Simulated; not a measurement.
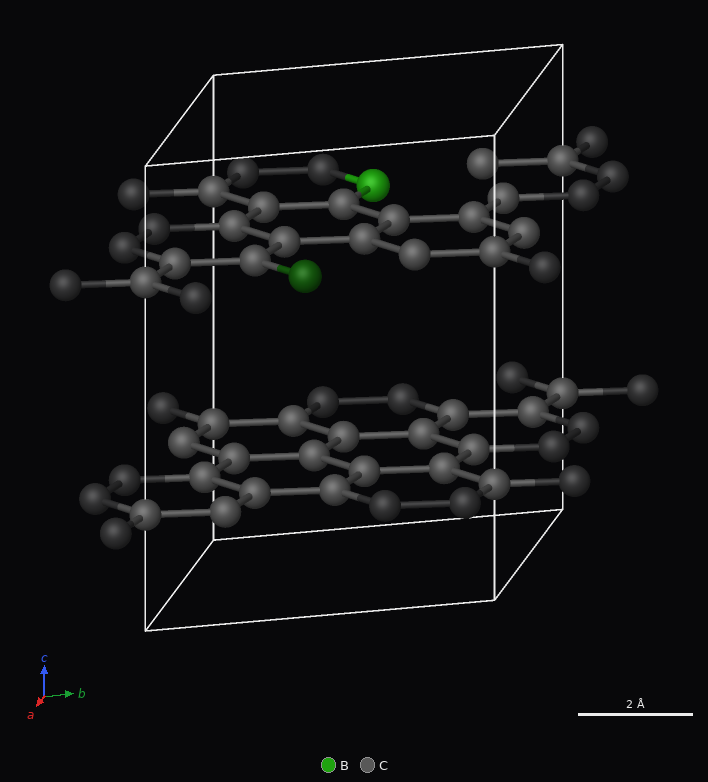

**Figure 1.** The structure as given in the input (ball-and-stick view of the cell of the calculation, seen slightly off an axis; neighbours outside the cell are drawn fainter). An atom can appear more than once, as a periodic image. Near neighbours in the periodic cell (some may lie outside the picture): B has 2 C at 1.42 Å; C has 3 C at 1.42 Å; C has 1 B at 1.42 Å and 2 C at 1.42 Å; C has 2 C at 1.42 Å.

**BC$_{26}$: geometry relaxation (part 1 of 3)**

- system: BC$_{26}$ (defect cell, 27 atoms in the cell)
- method: DFT PBE, scalar-relativistic, plane waves, PAW, no spin polarisation

The structure derives from a Materials Project entry. It belongs to a series of runs on one base structure; here: B after trading places with the vacancy, charge +0, atoms relaxed.

## Input
```yaml
crystal:
  lattice:
    - [6.1663319712, 2.1360800542, 0.0]
    - [-1.2332663942, -6.4082401623, 0.0]
    - [0.0, 0.0, -8.4654495156]
  atoms:
    - { symbol: B, position: [0.0952380952, 0.4761904762, 0.75] }
    - { symbol: C, position: [0.5714285714, 0.8571428571, 0.75] }
    - { symbol: C, position: [0.2857142857, 0.4285714286, 0.75] }
    - { symbol: C, position: [0.0, 0.0, 0.75] }
    - { symbol: C, position: [0.7142857143, 0.5714285714, 0.75] }
    - { symbol: C, position: [0.4285714286, 0.1428571429, 0.75] }
    - { symbol: C, position: [0.8571428571, 0.2857142857, 0.75] }
    - { symbol: C, position: [0.1428571429, 0.7142857143, 0.25] }
    - { symbol: C, position: [0.5714285714, 0.8571428571, 0.25] }
    - { symbol: C, position: [0.2857142857, 0.4285714286, 0.25] }
    - { symbol: C, position: [0.0, 0.0, 0.25] }
    - { symbol: C, position: [0.7142857143, 0.5714285714, 0.25] }
    - { symbol: C, position: [0.4285714286, 0.1428571429, 0.25] }
    - { symbol: C, position: [0.8571428571, 0.2857142857, 0.25] }
    - { symbol: C, position: [0.5238095238, 0.619047619, 0.75] }
    - { symbol: C, position: [0.2380952381, 0.1904761905, 0.75] }
    - { symbol: C, position: [0.9523809524, 0.7619047619, 0.75] }
    - { symbol: C, position: [0.6666666667, 0.3333333333, 0.75] }
    - { symbol: C, position: [0.380952381, 0.9047619048, 0.75] }
    - { symbol: C, position: [0.8095238095, 0.0476190476, 0.75] }
    - { symbol: C, position: [0.3333333333, 0.6666666667, 0.25] }
    - { symbol: C, position: [0.7619047619, 0.8095238095, 0.25] }
    - { symbol: C, position: [0.4761904762, 0.380952381, 0.25] }
    - { symbol: C, position: [0.1904761905, 0.9523809524, 0.25] }
    - { symbol: C, position: [0.9047619048, 0.5238095238, 0.25] }
    - { symbol: C, position: [0.619047619, 0.0952380952, 0.25] }
    - { symbol: C, position: [0.0476190476, 0.2380952381, 0.25] }
basis:
  ecutwfc: 420
  xc_grid: 2
kpoints:
  mp_grid: { grid: [4, 4, 3], shift: [0.0, 0.0, 0.0] }
hamiltonian:
  xc: pbe
scf:
  occupations: { method: gaussian, width: 0.1 }
output:
  forces: true
  stress: false
  eigenvalues: true
  write_density: true
  write_potential: true
  elf: true
  volumetric_format: npy
relax:
  adjacent_minimum: "off"
  f_tol: 0.02
  max_steps: 60
```

Machine: 4 threads of Intel Xeon @ 2.90GHz (Ice Lake), 32 GiB of memory available, shared host.

Launch command:
```bash
dft run input.yaml --threads 4 --pin off --max-ram 10240MiB --backend cpu --events-out ev --progress --plain --runs-dir out
```

## Output
```
Engine: dft, x86_64-unknown-linux-gnu
Pseudopotentials: kind: paw
Pseudopotential: B, paw, valence charge 3, recommended cutoff 420 eV (normal), B.paw
Pseudopotential: C, paw, valence charge 4, recommended cutoff 420 eV (normal), C.paw
Functional definition: PBE
  parameter kappa = 0.804
  parameter beta = 0.06672455060314922
  exchange = pbe_x(kappa = kappa, mu = beta*pi^2/3)
  correlation = pbe_c(beta = beta)
Crystal: 27 atoms, lattice volume = 312.214 Å³
Basis set: ecut = 420 eV, 6089 PW (Γ), exchange–correlation on 90×90×120 points (8 copies of the dense FFT grid, shifted against one another)
Bands: 81, of which v1, the nominal top of the filled ones, is band 54 counted from 1 (53 counted from 0)
Symmetry: 2 space group operations
Space group: Pm (ITA 6), of the structure as read, at distance tolerance 6.8e-5 Å
k-points: 20 of 48 (time reversal used)
Non-local potential: B, projectors of the file, l = 0: 2, l = 1: 2, l = 2: 1
Non-local potential: C, projectors of the file, l = 0: 2, l = 1: 2, l = 2: 1
PAW form: soft (Blöchl's): semilocal exchange-correlation on the pseudo side does not see the compensation charge
PAW one-centre angular grid: B, 110 points (default); XC on 64 Gauss nodes
PAW one-centre angular grid: C, 110 points (default); XC on 64 Gauss nodes
Initial density: superposition of atomic densities (neutral atoms: chi_scale 0, normalization atom), corrected by the library's trained network
Initial wavefunctions: pseudopotential atomic-orbital guess
Functional: x = pbe(κ = 0.804, μ = 0.2195149727645171), c = pbe(β = 0.06672455060314922)
SCF iter   1: F=—  HF=-6673.584356 eV  |F-HF|=—  |Δ(HF+E_count)|=         —  Δρ=8.39e-3  dr2=2.94e-1  ethr=1.77e-3  ⟨swp⟩=11.2  Hψ=9787  notcnv=0  defer=192
preconditioner: auto → LDOS  [metal: Δε(μ)=0.002 eV  Ē_g=14.543 eV  σ=0.100 eV  W_gap=0.01  n_scr=60 (ndim 8)  ℏωp=21.7 eV  f_vac=0.216  D(μ)=6.67/eV (n_scr^D=40)  β→1.0]
SCF iter   2: F=—  HF=-6673.569535 eV  |F-HF|=—  |Δ(HF+E_count)|=   1.48e-2  Δρ=4.94e-3  dr2=5.53e-2  ethr=2.75e-4  ⟨swp⟩=2.6  Hψ=2913  notcnv=0  defer=380
SCF iter   3: F=—  HF=-6673.558515 eV  |F-HF|=—  |Δ(HF+E_count)|=   1.10e-2  Δρ=1.61e-3  dr2=1.66e-2  ethr=5.17e-5  ⟨swp⟩=2.0  Hψ=2181  notcnv=0  defer=380
SCF iter   4: F=—  HF=-6673.557705 eV  |F-HF|=—  |Δ(HF+E_count)|=   8.10e-4  Δρ=1.24e-3  dr2=1.06e-2  ethr=1.55e-5  ⟨swp⟩=2.1  Hψ=2193  notcnv=0  defer=380
SCF iter   5: F=—  HF=-6673.555645 eV  |F-HF|=—  |Δ(HF+E_count)|=   2.06e-3  Δρ=5.10e-4  dr2=1.69e-3  ethr=9.86e-6  ⟨swp⟩=2.0  Hψ=1866  notcnv=0  defer=374
SCF iter   6: F=—  HF=-6673.555299 eV  |F-HF|=—  |Δ(HF+E_count)|=   3.46e-4  Δρ=1.64e-4  dr2=1.41e-4  ethr=1.58e-6  ⟨swp⟩=2.5  Hψ=2263  notcnv=0  defer=329
SCF iter   7: F=—  HF=-6673.555292 eV  |F-HF|=—  |Δ(HF+E_count)|=   6.92e-6  Δρ=8.95e-5  dr2=4.88e-5  ethr=1.32e-7  ⟨swp⟩=2.0  Hψ=2050  notcnv=0  defer=329
SCF iter   8: F=—  HF=-6673.555284 eV  |F-HF|=—  |Δ(HF+E_count)|=   8.04e-6  Δρ=5.09e-5  dr2=1.25e-5  ethr=4.56e-8  ⟨swp⟩=2.0  Hψ=2036  notcnv=0  defer=329
SCF iter   9: F=-6673.555278 eV  HF=-6673.555284 eV  |F-HF|=5.87e-6  |Δ(HF+E_count)|=   3.66e-7  Δρ=3.77e-5  dr2=7.20e-6  ethr=9.35e-9  ⟨swp⟩=24.8  Hψ=16866  notcnv=0
SCF 1 converged in 9 iterations: F = -6673.555278 eV  dr2 = 7.20e-6
  greatest PAW one-centre occupation: 0.683 electrons in one spin orbital (limit 2), on the C atom at site 2 (counted from 0), in its partial waves of l = 0
relax step   1: F+E_penalty+E_count = -6673.55527774 eV  Δ(F+E_penalty+E_count) = +0.000e0 eV  max|allowed force component| = 2.702e0 eV/Å  Δτ_max = 0.0000 Å  (9 SCF iters, dr2 threshold 1.00e-5 eV, accepted)
Initial density: handed on by an earlier stage of this run
Initial wavefunctions: those handed on with the density
iter 1 solved again at ethr=1.08e-4 eV; its pass at ethr=3.10e-3 eV (dr2=1.15e-1 eV) is discarded
SCF iter   1: F=—  HF=-6673.895803 eV  |F-HF|=—  |Δ(HF+E_count)|=         —  Δρ=6.04e-3  dr2=1.15e-1  ethr=1.08e-4  ⟨swp⟩=1.6  Hψ=4913  notcnv=0  defer=338
preconditioner: auto → LDOS  [metal: Δε(μ)=0.033 eV  Ē_g=14.467 eV  σ=0.100 eV  W_gap=0.18  n_scr=60 (ndim 8)  ℏωp=21.7 eV  f_vac=0.223  D(μ)=6.38/eV (n_scr^D=34)  β→1.0]
SCF iter   2: F=—  HF=-6673.874582 eV  |F-HF|=—  |Δ(HF+E_count)|=   2.12e-2  Δρ=2.42e-3  dr2=2.25e-2  ethr=1.07e-4  ⟨swp⟩=3.0  Hψ=2388  notcnv=0  defer=338
SCF iter   3: F=—  HF=-6673.867393 eV  |F-HF|=—  |Δ(HF+E_count)|=   7.19e-3  Δρ=5.39e-4  dr2=1.41e-3  ethr=2.10e-5  ⟨swp⟩=2.5  Hψ=2262  notcnv=0  defer=337
SCF iter   4: F=—  HF=-6673.867207 eV  |F-HF|=—  |Δ(HF+E_count)|=   1.86e-4  Δρ=2.54e-4  dr2=3.51e-4  ethr=1.32e-6  ⟨swp⟩=2.0  Hψ=2058  notcnv=0  defer=338
SCF iter   5: F=—  HF=-6673.867198 eV  |F-HF|=—  |Δ(HF+E_count)|=   8.49e-6  Δρ=1.69e-4  dr2=1.83e-4  ethr=3.28e-7  ⟨swp⟩=2.0  Hψ=2025  notcnv=0  defer=338
SCF iter   6: F=-6673.867127 eV  HF=-6673.867171 eV  |F-HF|=4.45e-5  |Δ(HF+E_count)|=   2.71e-5  Δρ=9.78e-5  dr2=5.48e-5  ethr=9.35e-8  ⟨swp⟩=20.8  Hψ=16813  notcnv=0
SCF 2 converged in 6 iterations: F = -6673.867127 eV  dr2 = 5.48e-5
  greatest PAW one-centre occupation: 0.678 electrons in one spin orbital (limit 2), on the C atom at site 6 (counted from 0), in its partial waves of l = 0
relax step   2: F+E_penalty+E_count = -6673.86712687 eV  Δ(F+E_penalty+E_count) = -3.118e-1 eV  max|allowed force component| = 1.381e0 eV/Å  Δτ_max = 0.0430 Å  (6 SCF iters, dr2 threshold 1.00e-4 eV, accepted)
SCF iter   1: F=—  HF=-6673.996785 eV  |F-HF|=—  |Δ(HF+E_count)|=         —  Δρ=5.96e-3  dr2=1.27e-1  ethr=9.73e-4  ⟨swp⟩=3.3  Hψ=3347  notcnv=0  defer=372
preconditioner: auto → LDOS  [metal: Δε(μ)=0.077 eV  Ē_g=14.454 eV  σ=0.100 eV  W_gap=0.42  n_scr=60 (ndim 8)  ℏωp=21.7 eV  f_vac=0.222  D(μ)=5.62/eV (n_scr^D=22)  β→1.0]
SCF iter   2: F=—  HF=-6673.975494 eV  |F-HF|=—  |Δ(HF+E_count)|=   2.13e-2  Δρ=2.16e-3  dr2=1.61e-2  ethr=1.19e-4  ⟨swp⟩=2.0  Hψ=2796  notcnv=0  defer=373
SCF iter   3: F=—  HF=-6673.970921 eV  |F-HF|=—  |Δ(HF+E_count)|=   4.57e-3  Δρ=8.70e-4  dr2=4.20e-3  ethr=1.50e-5  ⟨swp⟩=2.5  Hψ=2224  notcnv=0  defer=373
SCF iter   4: F=—  HF=-6673.970716 eV  |F-HF|=—  |Δ(HF+E_count)|=   2.05e-4  Δρ=5.86e-4  dr2=2.24e-3  ethr=3.93e-6  ⟨swp⟩=2.0  Hψ=2008  notcnv=0  defer=373
SCF iter   5: F=—  HF=-6673.970406 eV  |F-HF|=—  |Δ(HF+E_count)|=   3.10e-4  Δρ=3.33e-4  dr2=6.17e-4  ethr=2.09e-6  ⟨swp⟩=2.0  Hψ=2029  notcnv=0  defer=373
SCF iter   6: F=—  HF=-6673.970322 eV  |F-HF|=—  |Δ(HF+E_count)|=   8.38e-5  Δρ=1.40e-4  dr2=1.02e-4  ethr=5.77e-7  ⟨swp⟩=2.0  Hψ=1692  notcnv=0  defer=373
SCF iter   7: F=-6673.970285 eV  HF=-6673.970315 eV  |F-HF|=2.98e-5  |Δ(HF+E_count)|=   7.03e-6  Δρ=7.87e-5  dr2=3.54e-5  ethr=9.35e-8  ⟨swp⟩=19.9  Hψ=15488  notcnv=0
SCF 3 converged in 7 iterations: F = -6673.970285 eV  dr2 = 3.54e-5
  greatest PAW one-centre occupation: 0.677 electrons in one spin orbital (limit 2), on the C atom at site 14 (counted from 0), in its partial waves of l = 0
relax step   3: F+E_penalty+E_count = -6673.97028492 eV  Δ(F+E_penalty+E_count) = -1.032e-1 eV  max|allowed force component| = 5.786e-1 eV/Å  Δτ_max = 0.0591 Å  (7 SCF iters, dr2 threshold 1.00e-4 eV, accepted)
SCF iter   1: F=—  HF=-6674.013766 eV  |F-HF|=—  |Δ(HF+E_count)|=         —  Δρ=4.78e-3  dr2=7.62e-2  ethr=1.07e-3  ⟨swp⟩=3.0  Hψ=3318  notcnv=0  defer=332
preconditioner: auto → LDOS  [metal: Δε(μ)=0.079 eV  Ē_g=14.440 eV  σ=0.100 eV  W_gap=0.41  n_scr=60 (ndim 8)  ℏωp=21.7 eV  f_vac=0.222  D(μ)=5.31/eV (n_scr^D=22)  β→1.0]
SCF iter   2: F=—  HF=-6673.998540 eV  |F-HF|=—  |Δ(HF+E_count)|=   1.52e-2  Δρ=1.81e-3  dr2=1.14e-2  ethr=7.12e-5  ⟨swp⟩=2.0  Hψ=2803  notcnv=0  defer=336
SCF iter   3: F=—  HF=-6673.997003 eV  |F-HF|=—  |Δ(HF+E_count)|=   1.54e-3  Δρ=7.69e-4  dr2=3.34e-3  ethr=1.06e-5  ⟨swp⟩=2.0  Hψ=2219  notcnv=0  defer=336
SCF iter   4: F=—  HF=-6673.996929 eV  |F-HF|=—  |Δ(HF+E_count)|=   7.39e-5  Δρ=5.70e-4  dr2=2.06e-3  ethr=3.12e-6  ⟨swp⟩=2.0  Hψ=2030  notcnv=0  defer=336
SCF iter   5: F=—  HF=-6673.996575 eV  |F-HF|=—  |Δ(HF+E_count)|=   3.53e-4  Δρ=2.89e-4  dr2=5.04e-4  ethr=1.92e-6  ⟨swp⟩=2.0  Hψ=2042  notcnv=0  defer=336
SCF iter   6: F=—  HF=-6673.996494 eV  |F-HF|=—  |Δ(HF+E_count)|=   8.17e-5  Δρ=1.37e-4  dr2=9.90e-5  ethr=4.71e-7  ⟨swp⟩=2.0  Hψ=1820  notcnv=0  defer=336
SCF iter   7: F=-6673.996456 eV  HF=-6673.996484 eV  |F-HF|=2.76e-5  |Δ(HF+E_count)|=   9.72e-6  Δρ=8.04e-5  dr2=3.37e-5  ethr=5.49e-8  ⟨swp⟩=21.6  Hψ=17188  notcnv=0
SCF 4 converged in 7 iterations: F = -6673.996456 eV  dr2 = 3.37e-5
  greatest PAW one-centre occupation: 0.678 electrons in one spin orbital (limit 2), on the C atom at site 14 (counted from 0), in its partial waves of l = 0
relax step   4: F+E_penalty+E_count = -6673.99645638 eV  Δ(F+E_penalty+E_count) = -2.617e-2 eV  max|allowed force component| = 2.711e-1 eV/Å  Δτ_max = 0.0772 Å  (7 SCF iters, dr2 threshold 5.88e-5 eV, accepted)
SCF iter   1: F=—  HF=-6674.009940 eV  |F-HF|=—  |Δ(HF+E_count)|=         —  Δρ=3.32e-3  dr2=3.41e-2  ethr=2.55e-4  ⟨swp⟩=2.0  Hψ=3258  notcnv=0  defer=337
preconditioner: auto → LDOS  [metal: Δε(μ)=0.082 eV  Ē_g=14.442 eV  σ=0.100 eV  W_gap=0.39  n_scr=60 (ndim 8)  ℏωp=21.7 eV  f_vac=0.222  D(μ)=5.21/eV (n_scr^D=22)  β→1.0]
SCF iter   2: F=—  HF=-6674.003962 eV  |F-HF|=—  |Δ(HF+E_count)|=   5.98e-3  Δρ=1.18e-3  dr2=5.40e-3  ethr=3.19e-5  ⟨swp⟩=2.0  Hψ=2564  notcnv=0  defer=338
SCF iter   3: F=—  HF=-6674.003149 eV  |F-HF|=—  |Δ(HF+E_count)|=   8.13e-4  Δρ=5.59e-4  dr2=1.49e-3  ethr=5.05e-6  ⟨swp⟩=2.0  Hψ=2217  notcnv=0  defer=338
SCF iter   4: F=—  HF=-6674.003121 eV  |F-HF|=—  |Δ(HF+E_count)|=   2.79e-5  Δρ=4.22e-4  dr2=1.04e-3  ethr=1.39e-6  ⟨swp⟩=2.0  Hψ=2007  notcnv=0  defer=338
SCF iter   5: F=—  HF=-6674.002972 eV  |F-HF|=—  |Δ(HF+E_count)|=   1.50e-4  Δρ=2.46e-4  dr2=3.27e-4  ethr=9.73e-7  ⟨swp⟩=2.0  Hψ=2039  notcnv=0  defer=338
SCF iter   6: F=—  HF=-6674.002931 eV  |F-HF|=—  |Δ(HF+E_count)|=   4.12e-5  Δρ=1.53e-4  dr2=1.13e-4  ethr=3.06e-7  ⟨swp⟩=2.0  Hψ=1751  notcnv=0  defer=338
SCF iter   7: F=—  HF=-6674.002921 eV  |F-HF|=—  |Δ(HF+E_count)|=   9.73e-6  Δρ=1.01e-4  dr2=4.97e-5  ethr=1.06e-7  ⟨swp⟩=2.7  Hψ=2048  notcnv=0  defer=338
SCF iter   8: F=—  HF=-6674.002915 eV  |F-HF|=—  |Δ(HF+E_count)|=   5.50e-6  Δρ=6.72e-5  dr2=2.20e-5  ethr=4.65e-8  ⟨swp⟩=2.0  Hψ=1986  notcnv=0  defer=338
SCF iter   9: F=-6674.002907 eV  HF=-6674.002913 eV  |F-HF|=5.83e-6  |Δ(HF+E_count)|=   2.53e-6  Δρ=4.03e-5  dr2=7.46e-6  ethr=1.21e-8  ⟨swp⟩=20.1  Hψ=14628  notcnv=0
SCF 5 converged in 9 iterations: F = -6674.002907 eV  dr2 = 7.46e-6
  greatest PAW one-centre occupation: 0.679 electrons in one spin orbital (limit 2), on the C atom at site 14 (counted from 0), in its partial waves of l = 0
relax step   5: F+E_penalty+E_count = -6674.00290693 eV  Δ(F+E_penalty+E_count) = -6.451e-3 eV  max|allowed force component| = 1.407e-1 eV/Å  Δτ_max = 0.0273 Å  (9 SCF iters, dr2 threshold 1.29e-5 eV, accepted)
SCF iter   1: F=—  HF=-6674.004821 eV  |F-HF|=—  |Δ(HF+E_count)|=         —  Δρ=9.25e-4  dr2=2.40e-3  ethr=3.11e-5  ⟨swp⟩=2.1  Hψ=3209  notcnv=0  defer=196
preconditioner: auto → LDOS  [metal: Δε(μ)=0.087 eV  Ē_g=14.449 eV  σ=0.100 eV  W_gap=0.45  n_scr=60 (ndim 8)  ℏωp=21.7 eV  f_vac=0.222  D(μ)=5.48/eV (n_scr^D=22)  β→1.0]
SCF iter   2: F=—  HF=-6674.004257 eV  |F-HF|=—  |Δ(HF+E_count)|=   5.64e-4  Δρ=3.74e-4  dr2=4.81e-4  ethr=2.25e-6  ⟨swp⟩=2.0  Hψ=2785  notcnv=0  defer=192
SCF iter   3: F=—  HF=-6674.004156 eV  |F-HF|=—  |Δ(HF+E_count)|=   1.01e-4  Δρ=1.39e-4  dr2=1.06e-4  ethr=4.49e-7  ⟨swp⟩=2.0  Hψ=2219  notcnv=0  defer=192
SCF iter   4: F=—  HF=-6674.004152 eV  |F-HF|=—  |Δ(HF+E_count)|=   4.45e-6  Δρ=1.09e-4  dr2=7.75e-5  ethr=9.86e-8  ⟨swp⟩=2.0  Hψ=2063  notcnv=0  defer=192
SCF iter   5: F=—  HF=-6674.004140 eV  |F-HF|=—  |Δ(HF+E_count)|=   1.19e-5  Δρ=7.02e-5  dr2=2.54e-5  ethr=7.24e-8  ⟨swp⟩=2.0  Hψ=2021  notcnv=0  defer=192
SCF iter   6: F=—  HF=-6674.004137 eV  |F-HF|=—  |Δ(HF+E_count)|=   2.95e-6  Δρ=4.28e-5  dr2=9.03e-6  ethr=2.37e-8  ⟨swp⟩=1.6  Hψ=1331  notcnv=0  defer=192
SCF iter   7: F=-6674.004133 eV  HF=-6674.004136 eV  |F-HF|=2.99e-6  |Δ(HF+E_count)|=   8.21e-7  Δρ=2.66e-5  dr2=3.62e-6  ethr=4.06e-9  ⟨swp⟩=18.2  Hψ=13511  notcnv=0
SCF 6 converged in 7 iterations: F = -6674.004133 eV  dr2 = 3.62e-6
relax step   6: F+E_penalty+E_count = -6674.00413315 eV  Δ(F+E_penalty+E_count) = -1.226e-3 eV  max|allowed force component| = 3.073e-2 eV/Å  Δτ_max = 0.0082 Å  (7 SCF iters, dr2 threshold 4.35e-6 eV, accepted)
```
